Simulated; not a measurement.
# How the atoms sit in RuP₄

RuP₄, monoclinic, space group P2₁/c (No. 14), with a = 4.662 Å, b = 4.658 Å, c = 7.085 Å and β = 99.4°. The picture shows the structure after relaxing cell and atoms with PBEsol.

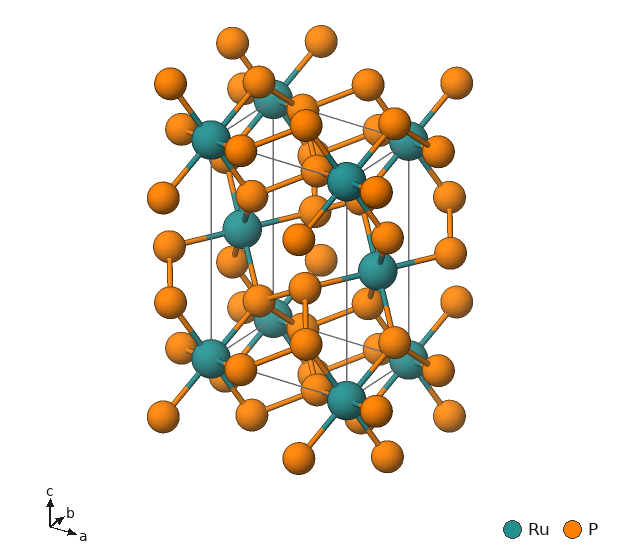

Thin lines mark the conventional cell. Atoms beyond the cell are drawn where they complete the neighbours of those inside.

Each Ru has six P neighbours, 2.35–2.40 Å away, at the corners of a distorted octahedron. The RuP₆ octahedra share corners with one another. The bonds link all atoms into one three-dimensional net.

With 2 formula units in a cell of 151.8 Å³ the density is 4.92 g/cm³. Whether RuP₄ takes this structure at room conditions isn't tested here.

Measured cost: 54 s on 2 threads of Arm Neoverse V2, shared host (cell relaxation, PBEsol, P4Ru, 10 atoms, k-mesh 6×6×4, cutoff 420 eV).
